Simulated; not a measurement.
## Geometry relaxation, with input and output: AlBSiH$_{3}$F

- system: AlBSiH$_{3}$F
- method: RKS PBE0-D4/def2-TZVP

Figures and captions count atoms from 1; the log counts them from 0 in places.

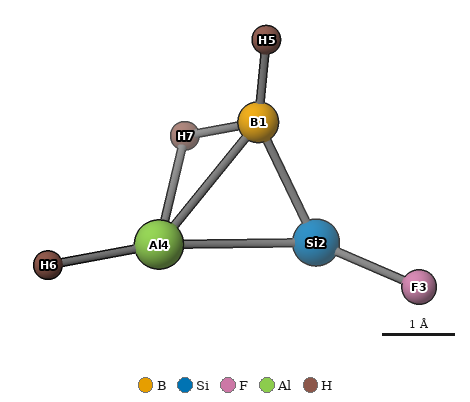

Figure 1. The input geometry (ball-and-stick view, seen at a tilt; atoms are numbered from 1 in the order of the input). Sticks mark near contacts.

Summary

| quantity | value |
| --- | --- |
| outcome | converged |
| total energy | −17908.1518 eV |
| mean-field energy | −17908.0231 eV |
| dispersion energy | −0.1287 eV |
| SCF solution under orbital rotations | stable |
| largest force (length of the vector) at the end | 0.003 eV/Å |
| dipole moment | 2.03 D |
| hardware | 2 threads of Intel Xeon, 149 GiB of memory available, shared host |
| wall time | 13 s (CPU time 23 s) |
| peak memory | 0.39 GiB |

Input file
```yaml
crystal:
  periodic: [false, false, false]
  atoms:
    - {symbol: B, position_ang: [-0.001699, -0.606308, -0.804982]}
    - {symbol: Si, position_ang: [-0.302386, -0.865790, 1.071832]}
    - {symbol: F, position_ang: [0.411900, -1.955251, 2.078938]}
    - {symbol: Al, position_ang: [0.181963, 1.283202, 0.339114]}
    - {symbol: H, position_ang: [0.336077, -1.047428, -1.882985]}
    - {symbol: H, position_ang: [0.286285, 2.862918, 0.092912]}
    - {symbol: H, position_ang: [-0.912141, 0.328658, -0.894828]}
basis:
  gaussian: {orbitals: def2-TZVP}
hamiltonian: {xc: pbe0, dispersion: d4}
relax: {f_tol: 0.005, max_steps: 200}
```

Launched with:
```bash
dft run in.yaml --threads 2 --pin off --events-out ev --progress --plain --max-ram 4352MiB
```

The program's output
```
Functional definition: PBE0
  name "PBE0"
  cite "Adamo & Barone, J. Chem. Phys. 110, 6158 (1999) doi:10.1063/1.478522"
  cite "Perdew, Burke & Ernzerhof, Phys. Rev. Lett. 77, 3865 (1996) doi:10.1103/PhysRevLett.77.3865"
  parent pbe
  parameter a = 0.25
  parameter kappa = 0.804
  parameter beta = 0.06672455060314922
  exchange = (1 - a)*pbe_x(kappa = kappa, mu = beta*pi^2/3) + a*exact_x
  correlation = pbe_c(beta = beta)
1004 factors; their error is unknown
mean field evaluation 1: about -17901.9014 eV, gradient 4.8e1 eV
mean field evaluation 2: about -17894.5714 eV, gradient 6.7e1 eV
mean field evaluation 4: about -17907.8937 eV, gradient 2.9e0 eV
mean field evaluation 8: about -17907.9206 eV, gradient 2.7e-1 eV
mean field evaluation 16: about -17907.9753 eV, gradient 1.7e-4 eV
mean field -17907.97527259 eV, -658.1059528061 hartree, gradient 1.1e-5 eV, S^2 0.000000; 0 other end points of the search recorded, 0 dependent functions left out
the calculation of the forces begins
reference -17907.97530577 eV, -658.1059540252 hartree; 22, 22 occupied and 132, 132 virtual orbitals, 1004 factors
relax step   1: F+E_penalty+E_count = -17908.10349439 eV  Δ(F+E_penalty+E_count) = +0.000e0 eV  max|allowed force component| = 8.088e-1 eV/Å  Δτ_max = 0.0000 Å  (30 SCF iters, accepted)
these checks for a lower state are left out or cut short: starts, cluster_reference, orbital_swaps, neighbouring_geometries, increment
1004 factors; their error is unknown
mean field -17908.00817644 eV, -658.1071620001 hartree, gradient 1.2e-5 eV, S^2 0.000000; 0 other end points of the search recorded, 0 dependent functions left out
the calculation of the forces begins
reference -17908.00820962 eV, -658.1071632195 hartree; 22, 22 occupied and 132, 132 virtual orbitals, 1004 factors
relax step   2: F+E_penalty+E_count = -17908.13672785 eV  Δ(F+E_penalty+E_count) = -3.323e-2 eV  max|allowed force component| = 5.223e-1 eV/Å  Δτ_max = 0.0329 Å  (33 SCF iters, accepted)
these checks for a lower state are left out or cut short: starts, cluster_reference, orbital_swaps, neighbouring_geometries, increment
1004 factors; their error is unknown
mean field evaluation 32: about -17908.0226 eV, gradient 1.1e-5 eV
mean field -17908.02257185 eV, -658.1076910218 hartree, gradient 1.1e-5 eV, S^2 0.000000; 0 other end points of the search recorded, 0 dependent functions left out
the calculation of the forces begins
reference -17908.02260500 eV, -658.1076922402 hartree; 22, 22 occupied and 132, 132 virtual orbitals, 1004 factors
relax step   3: F+E_penalty+E_count = -17908.15133597 eV  Δ(F+E_penalty+E_count) = -1.461e-2 eV  max|allowed force component| = 4.043e-2 eV/Å  Δτ_max = 0.0262 Å  (31 SCF iters, accepted)
these checks for a lower state are left out or cut short: starts, cluster_reference, orbital_swaps, neighbouring_geometries, increment
1004 factors; their error is unknown
mean field -17908.02293217 eV, -658.1077042635 hartree, gradient 1.1e-5 eV, S^2 0.000000; 0 other end points of the search recorded, 0 dependent functions left out
the calculation of the forces begins
reference -17908.02296531 eV, -658.1077054811 hartree; 22, 22 occupied and 132, 132 virtual orbitals, 1004 factors
relax step   4: F+E_penalty+E_count = -17908.15166577 eV  Δ(F+E_penalty+E_count) = -3.298e-4 eV  max|allowed force component| = 1.201e-2 eV/Å  Δτ_max = 0.0075 Å  (33 SCF iters, accepted)
these checks for a lower state are left out or cut short: starts, cluster_reference, orbital_swaps, neighbouring_geometries, increment
1004 factors; their error is unknown
mean field -17908.02307613 eV, -658.1077095539 hartree, gradient 1.1e-5 eV, S^2 0.000000; 0 other end points of the search recorded, 0 dependent functions left out
the calculation of the forces begins
reference -17908.02310924 eV, -658.1077107705 hartree; 22, 22 occupied and 132, 132 virtual orbitals, 1004 factors
relax step   5: F+E_penalty+E_count = -17908.15178735 eV  Δ(F+E_penalty+E_count) = -1.216e-4 eV  max|allowed force component| = 5.072e-3 eV/Å  Δτ_max = 0.0089 Å  (33 SCF iters, accepted)
these checks for a lower state are left out or cut short: starts, cluster_reference, orbital_swaps, neighbouring_geometries, increment
1004 factors; their error is unknown
mean field -17908.02308209 eV, -658.1077097730 hartree, gradient 2.1e-5 eV, S^2 0.000000; 0 other end points of the search recorded, 0 dependent functions left out
the calculation of the forces begins
reference -17908.02311520 eV, -658.1077109897 hartree; 22, 22 occupied and 132, 132 virtual orbitals, 1004 factors
relax step   6: F+E_penalty+E_count = -17908.15179189 eV  Δ(F+E_penalty+E_count) = -4.541e-6 eV  max|allowed force component| = 3.311e-3 eV/Å  Δτ_max = 0.0013 Å  (24 SCF iters, accepted)
1004 factors; their error is unknown
mean field evaluation 64: about -17908.0231 eV, gradient 5.1e-2 eV
```

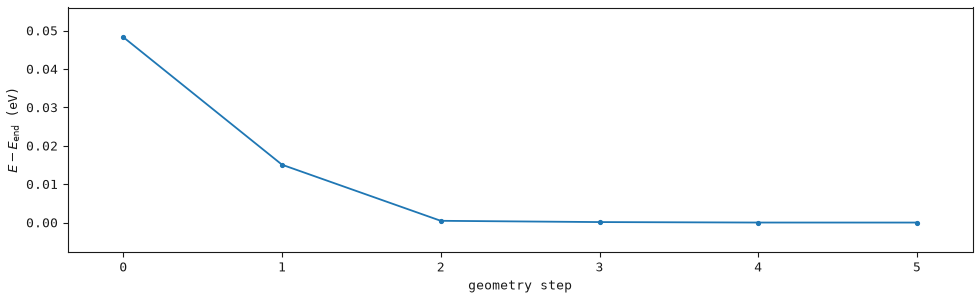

Figure 2. Progress of the relaxation, step by step (the first geometry is step 0 here and step 1 in the log).

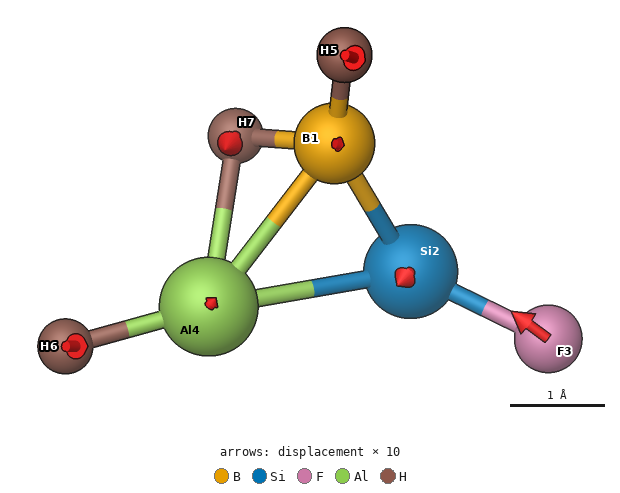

Figure 3. The starting structure with the displacements as red arrows, magnified 10 times (ball-and-stick view, seen at a tilt). The two geometries are laid on each other by the best rigid fit. Over 5 geometry steps the energy falls by 0.048 eV. Largest force component: 0.81 eV/Å at the start, 0.0033 eV/Å at the end. H7 moves most after the best rigid fit: 0.052 Å. By element the largest moves are H 0.052 Å, F 0.051 Å, Si 0.033 Å, Al 0.014 Å, B 0.014 Å. Distances before and after: Si2–F3 1.647 → 1.601 Å, Al4–H7 1.905 → 1.867 Å, Si2–Al4 2.322 → 2.289 Å, B1–H5 1.213 → 1.192 Å. (Atoms are counted from 1 in the order of the input.)

```
mean field -17908.02308209 eV, -658.1077097730 hartree, gradient 2.1e-5 eV, S^2 0.000000; 1 other end points of the search recorded, 0 dependent functions left out
the calculation of the forces begins
reference -17908.02311520 eV, -658.1077109897 hartree; 22, 22 occupied and 132, 132 virtual orbitals, 1004 factors
Total energy: -17908.15182500 eV, -658.1124409876 hartree
Atom 0 at    -0.006455    -0.616086    -0.795670 Å, force    -0.000224    -0.000282    -0.001826 eV/Å
Atom 1 at    -0.276543    -0.845353     1.069830 Å, force     0.000465     0.001952     0.000101 eV/Å
Atom 2 at     0.397320    -1.928758     2.037714 Å, force    -0.000295    -0.000181    -0.000828 eV/Å
Atom 3 at     0.184414     1.271561     0.330959 Å, force     0.000653     0.000652     0.003311 eV/Å
Atom 4 at     0.308446    -1.066383    -1.853563 Å, force    -0.000118     0.000157     0.000769 eV/Å
Atom 5 at     0.257218     2.839134     0.116807 Å, force    -0.000000    -0.000394    -0.000783 eV/Å
Atom 6 at    -0.864400     0.345888    -0.906077 Å, force    -0.000481    -0.001903    -0.000744 eV/Å
Dipole moment:     0.014968     0.421190    -0.041688 e Å
```

Trajectory as extended XYZ (Å, eV, eV/Å), 6 frames, from step=1 to step=6
```
7
Properties=species:S:1:pos:R:3:forces:R:3 step=1 energy=-17908.10349
B    -0.0017   -0.6063   -0.8050   -0.0471  -0.0973  -0.1257
Si   -0.3024   -0.8658    1.0718    0.5897  -0.4914   0.4446
F     0.4119   -1.9553    2.0789   -0.5145   0.8088  -0.7966
Al    0.1820    1.2832    0.3391   -0.0747  -0.0751  -0.0618
H     0.3361   -1.0474   -1.8830   -0.1300   0.1827   0.4200
H     0.2863    2.8629    0.0929   -0.0230  -0.2207   0.0670
H    -0.9121    0.3287   -0.8948    0.1997  -0.1070   0.0525
7
Properties=species:S:1:pos:R:3:forces:R:3 step=2 energy=-17908.13673
B    -0.0049   -0.6122   -0.8024   -0.0511  -0.0222   0.0476
Si   -0.3026   -0.8515    1.0672    0.4237  -0.4380   0.3383
F     0.4128   -1.9330    2.0547   -0.3620   0.5223  -0.4887
Al    0.1799    1.2759    0.3318   -0.0387  -0.0651  -0.0262
H     0.3292   -1.0511   -1.8655   -0.0380   0.0556   0.1192
H     0.2816    2.8439    0.1098   -0.0083  -0.0343   0.0156
H    -0.8961    0.3281   -0.8957    0.0744  -0.0183  -0.0058
7
Properties=species:S:1:pos:R:3:forces:R:3 step=3 energy=-17908.15134
B    -0.0078   -0.6175   -0.7939   -0.0185   0.0404   0.0240
Si   -0.2844   -0.8458    1.0704    0.0028   0.0165  -0.0286
F     0.4014   -1.9257    2.0322    0.0094  -0.0261   0.0391
Al    0.1798    1.2719    0.3275   -0.0037  -0.0156   0.0026
H     0.3190   -1.0574   -1.8508    0.0032  -0.0242  -0.0320
H     0.2696    2.8389    0.1156   -0.0068   0.0018  -0.0015
H    -0.8776    0.3356   -0.9011    0.0135   0.0072  -0.0037
7
Properties=species:S:1:pos:R:3:forces:R:3 step=4 energy=-17908.15167
B    -0.0065   -0.6165   -0.7948   -0.0112   0.0120   0.0031
Si   -0.2811   -0.8456    1.0703    0.0106   0.0015  -0.0117
F     0.3997   -1.9271    2.0355   -0.0021  -0.0040   0.0110
Al    0.1815    1.2717    0.3285    0.0003  -0.0072   0.0068
H     0.3141   -1.0614   -1.8529   -0.0003  -0.0070  -0.0041
H     0.2643    2.8389    0.1165   -0.0042   0.0025  -0.0020
H    -0.8719    0.3401   -0.9031    0.0070   0.0021  -0.0031
7
Properties=species:S:1:pos:R:3:forces:R:3 step=5 energy=-17908.15179
B    -0.0060   -0.6158   -0.7954   -0.0036  -0.0008  -0.0035
Si   -0.2765   -0.8452    1.0702    0.0021  -0.0047   0.0000
F     0.3969   -1.9295    2.0376   -0.0015   0.0040  -0.0025
Al    0.1845    1.2714    0.3307    0.0008   0.0051   0.0029
H     0.3090   -1.0653   -1.8536   -0.0007   0.0000   0.0031
H     0.2574    2.8389    0.1158    0.0001  -0.0006   0.0004
H    -0.8653    0.3455   -0.9052    0.0028  -0.0030  -0.0004
7
Properties=species:S:1:pos:R:3:forces:R:3 step=6 energy=-17908.15179
B    -0.0065   -0.6161   -0.7957   -0.0002  -0.0003  -0.0018
Si   -0.2765   -0.8454    1.0698    0.0005   0.0020   0.0001
F     0.3973   -1.9288    2.0377   -0.0003  -0.0002  -0.0008
Al    0.1844    1.2716    0.3310    0.0007   0.0007   0.0033
H     0.3084   -1.0664   -1.8536   -0.0001   0.0002   0.0008
H     0.2572    2.8391    0.1168    0.0000  -0.0004  -0.0008
H    -0.8644    0.3459   -0.9061   -0.0005  -0.0019  -0.0007
```

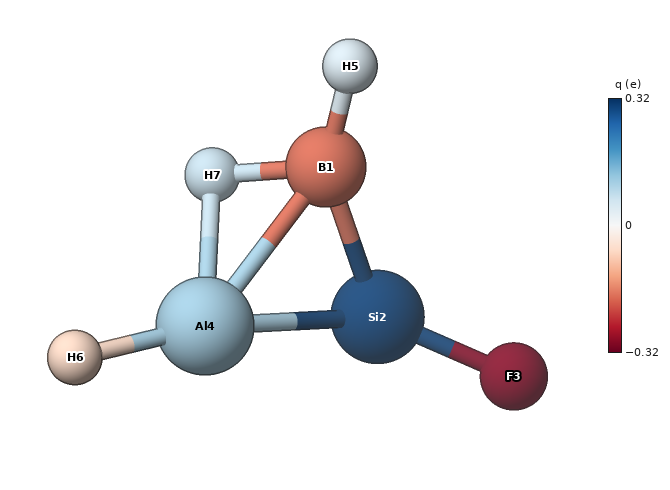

Figure 4. Mulliken charges, as the colour of each atom (ball-and-stick view, seen at a tilt; atoms are numbered from 1 in the order of the input). By element: B −0.18, Si +0.30, F −0.30, Al +0.11 and H −0.06 to +0.07 e.
